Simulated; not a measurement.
# BSiH₃ (singlet): PBE, r2SCAN, PBE0, B3LYP, r2SCANh over a scan of the distance Si1–B2, cc-pVTZ, part 2 of 3

Gaussian basis; cc-pVTZ, all electrons in the functionals. Earlier steps stand in the parts before.

### 14 PBE0, 1.908 Å

File in.yaml:

```yaml
crystal:
  periodic: [false, false, false]
  atoms:
    - {symbol: Si, position_ang: [-0.455304, -0.003936, 0.000384]}
    - {symbol: B, position_ang: [1.452624, 0.012557, -0.001226]}
    - {symbol: H, position_ang: [-0.976754, 1.393407, 0.002878]}
    - {symbol: H, position_ang: [-0.957540, -0.710990, 1.213774]}
    - {symbol: H, position_ang: [-0.959620, -0.707433, -1.214210]}
basis:
  gaussian: {orbitals: cc-pVTZ}
magnetization: {spin_polarized: true, initial_magnetization: 0}
hamiltonian: {xc: {name: PBE0}}
output: {forces: true, orbitals: {seedname: orbitals}}
```

Run with:

```bash
$ dft run in.yaml --threads 1 --pin off --events-out ev --progress --plain --max-ram 2560MiB --backend cpu
```

What it wrote, shortened:

```text
Functional definition: PBE0
  name "PBE0"
  cite "Adamo & Barone, J. Chem. Phys. 110, 6158 (1999) doi:10.1063/1.478522"
  cite "Perdew, Burke & Ernzerhof, Phys. Rev. Lett. 77, 3865 (1996) doi:10.1103/PhysRevLett.77.3865"
  parent pbe
[...]
676 factors; their error is unknown
[...]
mean field -8593.81034745 eV, -315.8167051749 hartree, gradient 2.3e-10 eV, S^2 0.589299; 8 other end points of the search recorded, 0 dependent functions left out
[...]
WARN: the results are in doubt because the forces break the atoms' symmetry
[...]
Atom 1 at     1.452624     0.012557    -0.001226 Å, force     2.530238    -0.020780     0.063206 eV/Å
Atom 2 at    -0.976754     1.393407     0.002878 Å, force    -0.069594     0.045853    -0.002354 eV/Å
Atom 3 at    -0.957540    -0.710990     1.213774 Å, force     0.034226    -0.033753     0.059061 eV/Å
Atom 4 at    -0.959620    -0.707433    -1.214210 Å, force    -0.062944    -0.022148    -0.042784 eV/Å
Dipole moment:    -0.315052    -0.006352     0.005851 e Å
In doubt: the forces break the atoms' symmetry
```

It took 40 s on 1 thread of AMD EPYC 7R13, shared host; peak memory 0.25 GiB.

From the report: ⟨S²⟩ of the determinant 0.589 (pure singlet: 0.00). The determinant of PBE0 (⟨S²⟩ 0.59) is far from a pure spin state, so its energy mixes those of several spin states; that is harmless only where they are near-degenerate. The program marks this result as in doubt; its last lines say why.

### 15 PBE0, 2.129 Å

File in.yaml:

```yaml
crystal:
  periodic: [false, false, false]
  atoms:
    - {symbol: Si, position_ang: [-0.512185, -0.004428, 0.000432]}
    - {symbol: B, position_ang: [1.616305, 0.013972, -0.001364]}
    - {symbol: H, position_ang: [-1.033635, 1.392915, 0.002926]}
    - {symbol: H, position_ang: [-1.014422, -0.711482, 1.213822]}
    - {symbol: H, position_ang: [-1.016501, -0.707925, -1.214162]}
basis:
  gaussian: {orbitals: cc-pVTZ}
magnetization: {spin_polarized: true, initial_magnetization: 0}
hamiltonian: {xc: {name: PBE0}}
output: {orbitals: {seedname: orbitals}}
```

Launched as before.

What it wrote, shortened:

```text
Functional definition: PBE0
  name "PBE0"
  cite "Adamo & Barone, J. Chem. Phys. 110, 6158 (1999) doi:10.1063/1.478522"
  cite "Perdew, Burke & Ernzerhof, Phys. Rev. Lett. 77, 3865 (1996) doi:10.1103/PhysRevLett.77.3865"
  parent pbe
[...]
676 factors; their error is unknown
[...]
mean field -8594.01208444 eV, -315.8241188724 hartree, gradient 1.4e-7 eV, S^2 0.427424; 6 other end points of the search recorded, 0 dependent functions left out
reference -8594.01211188 eV, -315.8241198808 hartree; 11, 11 occupied and 95, 95 virtual orbitals, 676 factors
Total energy: -8594.01211188 eV, -315.8241198808 hartree
```

Run time: 34 s. Hardware: 1 thread of AMD EPYC 7R13, shared host; peak memory 0.26 GiB.

From the report: ⟨S²⟩ of the determinant 0.427 (pure singlet: 0.00).

### 16 PBE0, 2.366 Å

File in.yaml:

```yaml
crystal:
  periodic: [false, false, false]
  atoms:
    - {symbol: Si, position_ang: [-0.573415, -0.004957, 0.000484]}
    - {symbol: B, position_ang: [1.792496, 0.015495, -0.001512]}
    - {symbol: H, position_ang: [-1.094865, 1.392386, 0.002978]}
    - {symbol: H, position_ang: [-1.075651, -0.712011, 1.213874]}
    - {symbol: H, position_ang: [-1.077731, -0.708454, -1.214111]}
basis:
  gaussian: {orbitals: cc-pVTZ}
magnetization: {spin_polarized: true, initial_magnetization: 0}
hamiltonian: {xc: {name: PBE0}}
output: {orbitals: {seedname: orbitals}}
```

Same command.

What it wrote, shortened:

```text
Functional definition: PBE0
  name "PBE0"
  cite "Adamo & Barone, J. Chem. Phys. 110, 6158 (1999) doi:10.1063/1.478522"
  cite "Perdew, Burke & Ernzerhof, Phys. Rev. Lett. 77, 3865 (1996) doi:10.1103/PhysRevLett.77.3865"
  parent pbe
[...]
676 factors; their error is unknown
[...]
mean field -8593.77680793 eV, -315.8154726203 hartree, gradient 1.8e-7 eV, S^2 0.275020; 7 other end points of the search recorded, 0 dependent functions left out
reference -8593.77683558 eV, -315.8154736364 hartree; 11, 11 occupied and 95, 95 virtual orbitals, 676 factors
Total energy: -8593.77683558 eV, -315.8154736364 hartree
```

Wall time 62 s (1 thread of AMD EPYC 7R13, shared host); peak memory 0.26 GiB.

From the report: ⟨S²⟩ of the determinant 0.275 (pure singlet: 0.00).

From 2.129 Å: +22.7 kJ/mol.

The fields below are evaluated on a grid from the run's orbitals.

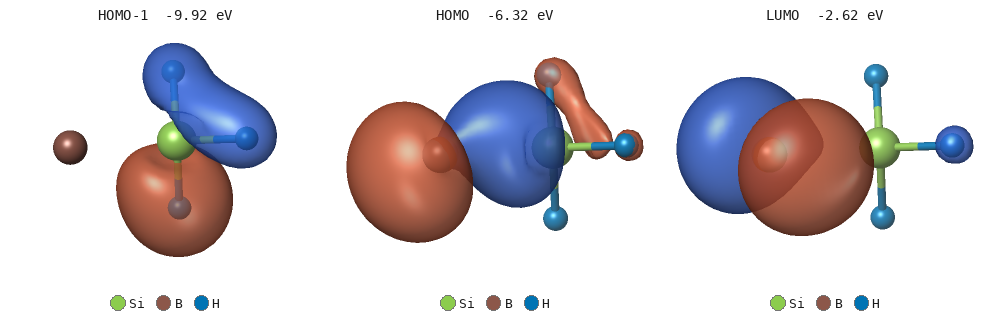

Frontier orbitals at PBE0/cc-pVTZ (alpha spin); each surface holds 70 % of the orbital's density, blue and red mark the sign.

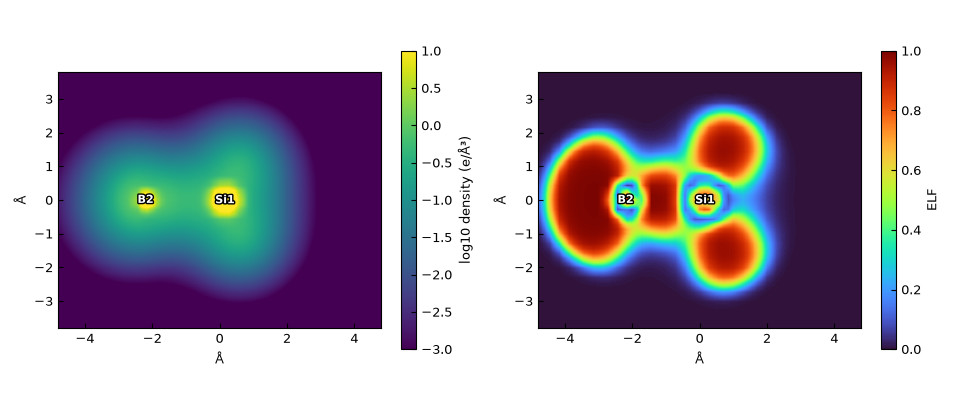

Density (left) and ELF (right) in a plane through or near 2 of the atoms.

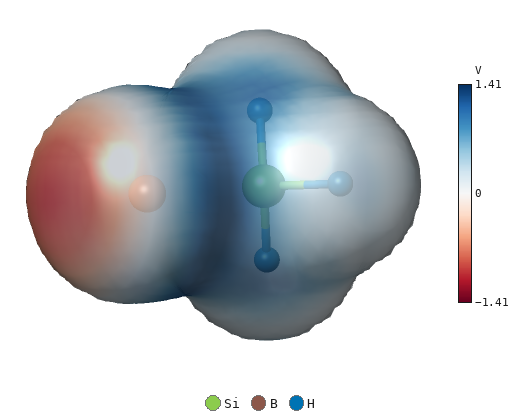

The potential that a unit positive charge feels on the 0.002 e/bohr³ surface, from -0.93 to 1.41 V.

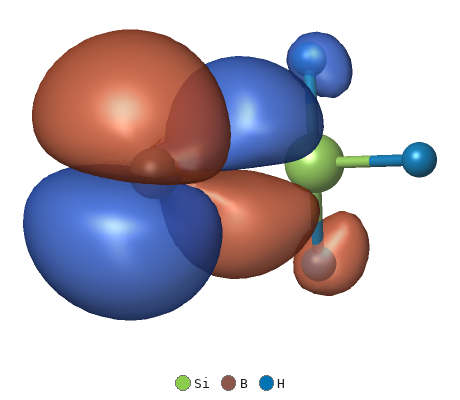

Spin density at ±0.01 e/Å³ (alpha excess blue, beta excess red).

### 17 PBE0, 2.883 Å

File in.yaml:

```yaml
crystal:
  periodic: [false, false, false]
  atoms:
    - {symbol: Si, position_ang: [-0.706741, -0.006109, 0.000596]}
    - {symbol: B, position_ang: [2.176150, 0.018812, -0.001836]}
    - {symbol: H, position_ang: [-1.228191, 1.391233, 0.003090]}
    - {symbol: H, position_ang: [-1.208978, -0.713164, 1.213986]}
    - {symbol: H, position_ang: [-1.211057, -0.709607, -1.213998]}
basis:
  gaussian: {orbitals: cc-pVTZ}
magnetization: {spin_polarized: true, initial_magnetization: 0}
hamiltonian: {xc: {name: PBE0}}
output: {orbitals: {seedname: orbitals}}
```

Launched as before.

What it wrote, shortened:

```text
Functional definition: PBE0
  name "PBE0"
  cite "Adamo & Barone, J. Chem. Phys. 110, 6158 (1999) doi:10.1063/1.478522"
  cite "Perdew, Burke & Ernzerhof, Phys. Rev. Lett. 77, 3865 (1996) doi:10.1103/PhysRevLett.77.3865"
  parent pbe
[...]
676 factors; their error is unknown
[...]
mean field -8592.82367042 eV, -315.7804454630 hartree, gradient 8.9e-6 eV, S^2 0.101351; 6 other end points of the search recorded, 0 dependent functions left out
reference -8592.82369878 eV, -315.7804465050 hartree; 11, 11 occupied and 95, 95 virtual orbitals, 676 factors
Total energy: -8592.82369878 eV, -315.7804465050 hartree
```

Run time: 14 s. Hardware: 1 thread of AMD EPYC 7R13, shared host; peak memory 0.28 GiB.

From the report: ⟨S²⟩ of the determinant 0.101 (pure singlet: 0.00).

From 2.129 Å: +114.7 kJ/mol.

### 18 PBE0, 3.870 Å

File in.yaml:

```yaml
crystal:
  periodic: [false, false, false]
  atoms:
    - {symbol: Si, position_ang: [-0.961273, -0.008310, 0.000811]}
    - {symbol: B, position_ang: [2.908581, 0.025143, -0.002454]}
    - {symbol: H, position_ang: [-1.482723, 1.389033, 0.003305]}
    - {symbol: H, position_ang: [-1.463509, -0.715364, 1.214201]}
    - {symbol: H, position_ang: [-1.465589, -0.711807, -1.213783]}
basis:
  gaussian: {orbitals: cc-pVTZ}
magnetization: {spin_polarized: true, initial_magnetization: 0}
hamiltonian: {xc: {name: PBE0}}
output: {orbitals: {seedname: orbitals}}
```

The command is unchanged.

What it wrote, shortened:

```text
Functional definition: PBE0
  name "PBE0"
  cite "Adamo & Barone, J. Chem. Phys. 110, 6158 (1999) doi:10.1063/1.478522"
  cite "Perdew, Burke & Ernzerhof, Phys. Rev. Lett. 77, 3865 (1996) doi:10.1103/PhysRevLett.77.3865"
  parent pbe
[...]
676 factors; their error is unknown
[...]
mean field -8591.64189855 eV, -315.7370161478 hartree, gradient 5.5e-6 eV, S^2 0.778596; 9 other end points of the search recorded, 0 dependent functions left out
reference -8591.64193062 eV, -315.7370173262 hartree; 11, 11 occupied and 95, 95 virtual orbitals, 676 factors
Total energy: -8591.64193062 eV, -315.7370173262 hartree
```

Run time: 9.5 s. Hardware: 1 thread of AMD EPYC 7R13, shared host; peak memory 0.26 GiB.

From the report: ⟨S²⟩ of the determinant 0.779 (pure singlet: 0.00). The determinant of PBE0 (⟨S²⟩ 0.78) is far from a pure spin state, so its energy mixes those of several spin states; that is harmless only where they are near-degenerate.

From 2.129 Å: +228.7 kJ/mol.

The fields below are evaluated on a grid from the run's orbitals.

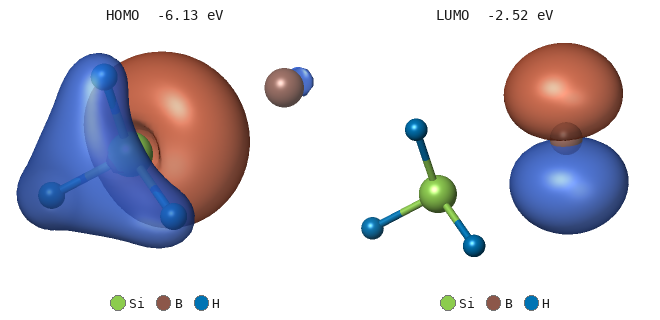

Frontier orbitals at PBE0/cc-pVTZ (alpha spin); each surface holds 70 % of the orbital's density, blue and red mark the sign.

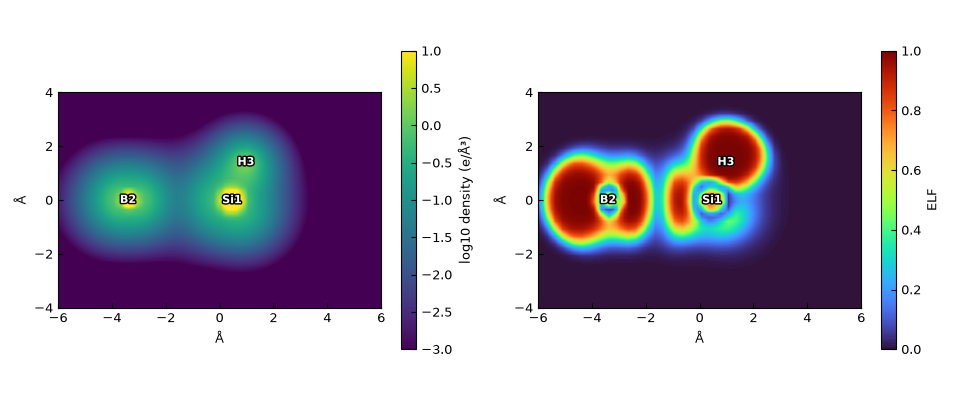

Density (left) and ELF (right) in a plane through or near 3 of the atoms.

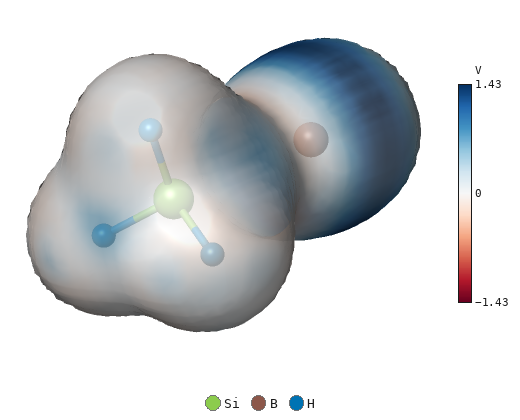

Electrostatic potential on the surface of density 0.002 e/bohr³; red is low, blue high. It runs from -0.28 to 1.43 V.

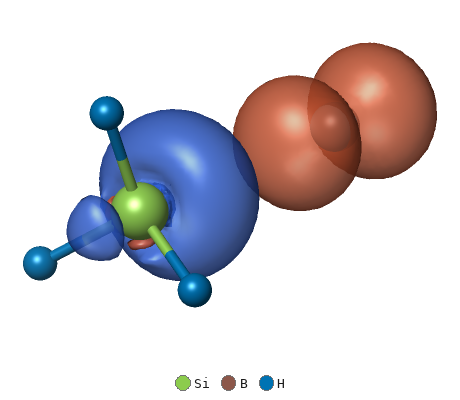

Spin density at ±0.05 e/Å³ (alpha excess blue, beta excess red).

### 19 PBE0, 5.675 Å

File in.yaml:

```yaml
crystal:
  periodic: [false, false, false]
  atoms:
    - {symbol: Si, position_ang: [-1.426754, -0.012334, 0.001204]}
    - {symbol: B, position_ang: [4.248032, 0.036722, -0.003584]}
    - {symbol: H, position_ang: [-1.948204, 1.385009, 0.003698]}
    - {symbol: H, position_ang: [-1.928991, -0.719388, 1.214594]}
    - {symbol: H, position_ang: [-1.931070, -0.715831, -1.213391]}
basis:
  gaussian: {orbitals: cc-pVTZ}
magnetization: {spin_polarized: true, initial_magnetization: 0}
hamiltonian: {xc: {name: PBE0}}
output: {forces: true, orbitals: {seedname: orbitals}}
```

The command is unchanged.

What it wrote, shortened:

```text
Functional definition: PBE0
  name "PBE0"
  cite "Adamo & Barone, J. Chem. Phys. 110, 6158 (1999) doi:10.1063/1.478522"
  cite "Perdew, Burke & Ernzerhof, Phys. Rev. Lett. 77, 3865 (1996) doi:10.1103/PhysRevLett.77.3865"
  parent pbe
[...]
676 factors; their error is unknown
[...]
mean field -8591.44065910 eV, -315.7296207342 hartree, gradient 2.9e-10 eV, S^2 1.002366; 6 other end points of the search recorded, 0 dependent functions left out
[...]
Atom 1 at     4.248032     0.036722    -0.003584 Å, force    -0.011128    -0.000105     0.000009 eV/Å
Atom 2 at    -1.948204     1.385009     0.003698 Å, force     0.112476     0.031774    -0.000050 eV/Å
Atom 3 at    -1.928991    -0.719388     1.214594 Å, force     0.112922    -0.014481     0.026579 eV/Å
Atom 4 at    -1.931070    -0.715831    -1.213391 Å, force     0.112876    -0.014403    -0.026814 eV/Å
Dipole moment:     0.044464     0.000385    -0.000038 e Å
```

Run time: 13 s. Hardware: 1 thread of AMD EPYC 7R13, shared host; peak memory 0.28 GiB.

From the report: ⟨S²⟩ of the determinant 1.002 (pure singlet: 0.00). The determinant of PBE0 (⟨S²⟩ 1.00) is far from a pure spin state, so its energy mixes those of several spin states; that is harmless only where they are near-degenerate.

From 2.129 Å: +248.1 kJ/mol.

### 20 B3LYP, 1.908 Å

File in.yaml:

```yaml
crystal:
  periodic: [false, false, false]
  atoms:
    - {symbol: Si, position_ang: [-0.455304, -0.003936, 0.000384]}
    - {symbol: B, position_ang: [1.452624, 0.012557, -0.001226]}
    - {symbol: H, position_ang: [-0.976754, 1.393407, 0.002878]}
    - {symbol: H, position_ang: [-0.957540, -0.710990, 1.213774]}
    - {symbol: H, position_ang: [-0.959620, -0.707433, -1.214210]}
basis:
  gaussian: {orbitals: cc-pVTZ}
magnetization: {spin_polarized: true, initial_magnetization: 0}
hamiltonian: {xc: {name: B3LYP}}
```

Same command.

What it wrote, shortened:

```text
Functional definition: B3LYP
  name "B3LYP"
  cite "Stephens, Devlin, Chabalowski & Frisch, J. Phys. Chem. 98, 11623 (1994) doi:10.1021/j100096a001"
  cite "Becke, Phys. Rev. A 38, 3098 (1988) doi:10.1103/PhysRevA.38.3098"
  cite "Lee, Yang & Parr, Phys. Rev. B 37, 785 (1988) doi:10.1103/PhysRevB.37.785"
  cite "Vosko, Wilk & Nusair, Can. J. Phys. 58, 1200 (1980) doi:10.1139/p80-159"
[...]
676 factors; their error is unknown
[...]
mean field -8599.09994586 eV, -316.0110943311 hartree, gradient 4.0e-6 eV, S^2 0.482804; 6 other end points of the search recorded, 0 dependent functions left out
reference -8599.10016809 eV, -316.0111024980 hartree; 11, 11 occupied and 95, 95 virtual orbitals, 676 factors
Total energy: -8599.10016809 eV, -316.0111024980 hartree
```

Wall time 37 s (1 thread of AMD EPYC 7R13, shared host); peak memory 0.26 GiB.

From the report: ⟨S²⟩ of the determinant 0.483 (pure singlet: 0.00).

### 21 B3LYP, 2.129 Å

File in.yaml:

```yaml
crystal:
  periodic: [false, false, false]
  atoms:
    - {symbol: Si, position_ang: [-0.512185, -0.004428, 0.000432]}
    - {symbol: B, position_ang: [1.616305, 0.013972, -0.001364]}
    - {symbol: H, position_ang: [-1.033635, 1.392915, 0.002926]}
    - {symbol: H, position_ang: [-1.014422, -0.711482, 1.213822]}
    - {symbol: H, position_ang: [-1.016501, -0.707925, -1.214162]}
basis:
  gaussian: {orbitals: cc-pVTZ}
magnetization: {spin_polarized: true, initial_magnetization: 0}
hamiltonian: {xc: {name: B3LYP}}
```

Launched as before.

What it wrote, shortened:

```text
Functional definition: B3LYP
  name "B3LYP"
  cite "Stephens, Devlin, Chabalowski & Frisch, J. Phys. Chem. 98, 11623 (1994) doi:10.1021/j100096a001"
  cite "Becke, Phys. Rev. A 38, 3098 (1988) doi:10.1103/PhysRevA.38.3098"
  cite "Lee, Yang & Parr, Phys. Rev. B 37, 785 (1988) doi:10.1103/PhysRevB.37.785"
  cite "Vosko, Wilk & Nusair, Can. J. Phys. 58, 1200 (1980) doi:10.1139/p80-159"
[...]
676 factors; their error is unknown
[...]
mean field -8599.32024776 eV, -316.0191902767 hartree, gradient 8.7e-6 eV, S^2 0.293504; 7 other end points of the search recorded, 0 dependent functions left out
reference -8599.32047299 eV, -316.0191985536 hartree; 11, 11 occupied and 95, 95 virtual orbitals, 676 factors
Total energy: -8599.32047299 eV, -316.0191985536 hartree
```

Run time: 61 s. Hardware: 1 thread of AMD EPYC 7R13, shared host; peak memory 0.26 GiB.

From the report: ⟨S²⟩ of the determinant 0.294 (pure singlet: 0.00).

### 22 B3LYP, 2.366 Å

File in.yaml:

```yaml
crystal:
  periodic: [false, false, false]
  atoms:
    - {symbol: Si, position_ang: [-0.573415, -0.004957, 0.000484]}
    - {symbol: B, position_ang: [1.792496, 0.015495, -0.001512]}
    - {symbol: H, position_ang: [-1.094865, 1.392386, 0.002978]}
    - {symbol: H, position_ang: [-1.075651, -0.712011, 1.213874]}
    - {symbol: H, position_ang: [-1.077731, -0.708454, -1.214111]}
basis:
  gaussian: {orbitals: cc-pVTZ}
magnetization: {spin_polarized: true, initial_magnetization: 0}
hamiltonian: {xc: {name: B3LYP}}
```

Same command.

What it wrote, shortened:

```text
Functional definition: B3LYP
  name "B3LYP"
  cite "Stephens, Devlin, Chabalowski & Frisch, J. Phys. Chem. 98, 11623 (1994) doi:10.1021/j100096a001"
  cite "Becke, Phys. Rev. A 38, 3098 (1988) doi:10.1103/PhysRevA.38.3098"
  cite "Lee, Yang & Parr, Phys. Rev. B 37, 785 (1988) doi:10.1103/PhysRevB.37.785"
  cite "Vosko, Wilk & Nusair, Can. J. Phys. 58, 1200 (1980) doi:10.1139/p80-159"
[...]
676 factors; their error is unknown
[...]
mean field -8599.11451877 eV, -316.0116298755 hartree, gradient 8.7e-8 eV, S^2 0.129877; 6 other end points of the search recorded, 0 dependent functions left out
reference -8599.11474710 eV, -316.0116382667 hartree; 11, 11 occupied and 95, 95 virtual orbitals, 676 factors
Total energy: -8599.11474710 eV, -316.0116382667 hartree
```

Run time: 31 s. Hardware: 1 thread of AMD EPYC 7R13, shared host; peak memory 0.26 GiB.

From the report: ⟨S²⟩ of the determinant 0.130 (pure singlet: 0.00).

From 2.129 Å: +19.8 kJ/mol.

### 23 B3LYP, 2.883 Å

File in.yaml:

```yaml
crystal:
  periodic: [false, false, false]
  atoms:
    - {symbol: Si, position_ang: [-0.706741, -0.006109, 0.000596]}
    - {symbol: B, position_ang: [2.176150, 0.018812, -0.001836]}
    - {symbol: H, position_ang: [-1.228191, 1.391233, 0.003090]}
    - {symbol: H, position_ang: [-1.208978, -0.713164, 1.213986]}
    - {symbol: H, position_ang: [-1.211057, -0.709607, -1.213998]}
basis:
  gaussian: {orbitals: cc-pVTZ}
magnetization: {spin_polarized: true, initial_magnetization: 0}
hamiltonian: {xc: {name: B3LYP}}
```

The command is unchanged.

What it wrote, shortened:

```text
Functional definition: B3LYP
  name "B3LYP"
  cite "Stephens, Devlin, Chabalowski & Frisch, J. Phys. Chem. 98, 11623 (1994) doi:10.1021/j100096a001"
  cite "Becke, Phys. Rev. A 38, 3098 (1988) doi:10.1103/PhysRevA.38.3098"
  cite "Lee, Yang & Parr, Phys. Rev. B 37, 785 (1988) doi:10.1103/PhysRevB.37.785"
  cite "Vosko, Wilk & Nusair, Can. J. Phys. 58, 1200 (1980) doi:10.1139/p80-159"
[...]
676 factors; their error is unknown
[...]
mean field -8598.23222317 eV, -315.9792061104 hartree, gradient 3.8e-6 eV, S^2 0.000000; 3 other end points of the search recorded, 0 dependent functions left out
reference -8598.23245915 eV, -315.9792147824 hartree; 11, 11 occupied and 95, 95 virtual orbitals, 676 factors
Total energy: -8598.23245915 eV, -315.9792147824 hartree
```

Wall time 4.5 s (1 thread of AMD EPYC 7R13, shared host); peak memory 0.28 GiB.

From the report: ⟨S²⟩ of the determinant 0.000 (pure singlet: 0.00).

From 2.129 Å: +105.0 kJ/mol.

### 24 B3LYP, 3.870 Å

File in.yaml:

```yaml
crystal:
  periodic: [false, false, false]
  atoms:
    - {symbol: Si, position_ang: [-0.961273, -0.008310, 0.000811]}
    - {symbol: B, position_ang: [2.908581, 0.025143, -0.002454]}
    - {symbol: H, position_ang: [-1.482723, 1.389033, 0.003305]}
    - {symbol: H, position_ang: [-1.463509, -0.715364, 1.214201]}
    - {symbol: H, position_ang: [-1.465589, -0.711807, -1.213783]}
basis:
  gaussian: {orbitals: cc-pVTZ}
magnetization: {spin_polarized: true, initial_magnetization: 0}
hamiltonian: {xc: {name: B3LYP}}
```

Same command.

What it wrote, shortened:

```text
Functional definition: B3LYP
  name "B3LYP"
  cite "Stephens, Devlin, Chabalowski & Frisch, J. Phys. Chem. 98, 11623 (1994) doi:10.1021/j100096a001"
  cite "Becke, Phys. Rev. A 38, 3098 (1988) doi:10.1103/PhysRevA.38.3098"
  cite "Lee, Yang & Parr, Phys. Rev. B 37, 785 (1988) doi:10.1103/PhysRevB.37.785"
  cite "Vosko, Wilk & Nusair, Can. J. Phys. 58, 1200 (1980) doi:10.1139/p80-159"
[...]
676 factors; their error is unknown
[...]
mean field -8597.07555609 eV, -315.9366993793 hartree, gradient 6.0e-6 eV, S^2 0.728701; 9 other end points of the search recorded, 0 dependent functions left out
reference -8597.07581728 eV, -315.9367089778 hartree; 11, 11 occupied and 95, 95 virtual orbitals, 676 factors
Total energy: -8597.07581728 eV, -315.9367089778 hartree
```

Wall time 9.5 s (1 thread of AMD EPYC 7R13, shared host); peak memory 0.28 GiB.

From the report: ⟨S²⟩ of the determinant 0.729 (pure singlet: 0.00). The determinant of B3LYP (⟨S²⟩ 0.73) is far from a pure spin state, so its energy mixes those of several spin states; that is harmless only where they are near-degenerate.

From 2.129 Å: +216.6 kJ/mol.

### 25 B3LYP, 5.675 Å

File in.yaml:

```yaml
crystal:
  periodic: [false, false, false]
  atoms:
    - {symbol: Si, position_ang: [-1.426754, -0.012334, 0.001204]}
    - {symbol: B, position_ang: [4.248032, 0.036722, -0.003584]}
    - {symbol: H, position_ang: [-1.948204, 1.385009, 0.003698]}
    - {symbol: H, position_ang: [-1.928991, -0.719388, 1.214594]}
    - {symbol: H, position_ang: [-1.931070, -0.715831, -1.213391]}
basis:
  gaussian: {orbitals: cc-pVTZ}
magnetization: {spin_polarized: true, initial_magnetization: 0}
hamiltonian: {xc: {name: B3LYP}}
```

Launched as before.

What it wrote, shortened:

```text
Functional definition: B3LYP
  name "B3LYP"
  cite "Stephens, Devlin, Chabalowski & Frisch, J. Phys. Chem. 98, 11623 (1994) doi:10.1021/j100096a001"
  cite "Becke, Phys. Rev. A 38, 3098 (1988) doi:10.1103/PhysRevA.38.3098"
  cite "Lee, Yang & Parr, Phys. Rev. B 37, 785 (1988) doi:10.1103/PhysRevB.37.785"
  cite "Vosko, Wilk & Nusair, Can. J. Phys. 58, 1200 (1980) doi:10.1139/p80-159"
[...]
676 factors; their error is unknown
[...]
mean field -8596.86021107 eV, -315.9287855956 hartree, gradient 5.6e-6 eV, S^2 0.998355; 6 other end points of the search recorded, 0 dependent functions left out
reference -8596.86049755 eV, -315.9287961236 hartree; 11, 11 occupied and 95, 95 virtual orbitals, 676 factors
Total energy: -8596.86049755 eV, -315.9287961236 hartree
```

It took 7 s on 1 thread of AMD EPYC 7R13, shared host; peak memory 0.28 GiB.

From the report: ⟨S²⟩ of the determinant 0.998 (pure singlet: 0.00). The determinant of B3LYP (⟨S²⟩ 1.00) is far from a pure spin state, so its energy mixes those of several spin states; that is harmless only where they are near-degenerate.

From 2.129 Å: +237.4 kJ/mol.

(Continued in part 3 of 3.)
